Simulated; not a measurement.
# In: Eliashberg function

In in the tetragonal space group I4/mmm; a = 3.291 Å and c = 5.086 Å. Computed with PBE: phonons by linear response on 6 × 6 × 6 wavevectors and couplings interpolated to a 32 × 32 × 32 mesh, at the computed lattice constants.

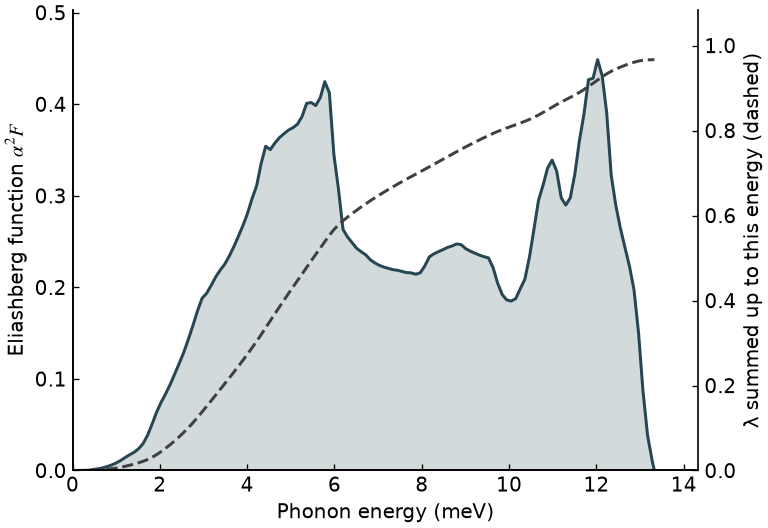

α²F counts the phonons at each energy, weighted by how strongly they scatter electrons at the Fermi level; λ is twice the integral of α²F(ω)/ω. The dashed line ends at λ = 0.97. Half of it comes from phonons under 5.4 meV, although α²F peaks at 12.0 meV: each phonon counts with one over its energy. The logarithmic mean of the phonon energies, weighted by the coupling, is 5.3 meV. With μ* = 0.1 for the Coulomb repulsion the Allen–Dynes formula turns these numbers into a superconducting transition near 4.3 K, an estimate that depends strongly on λ and μ*. The measured transition lies at 3.41 K. The density of states at the Fermi level is 0.22 per eV, spin and cell.

Measured cost: 5.3 min on 1 × NVIDIA GB200 (shared by up to 2 runs) with 16 threads of Arm Neoverse V2, shared host (DFPT phonons and electron-phonon coupling, PBE, In, 1 atom, k-mesh 24×24×24, cutoff 420 eV, q-mesh 6×6×6, dense mesh 32×32×32).
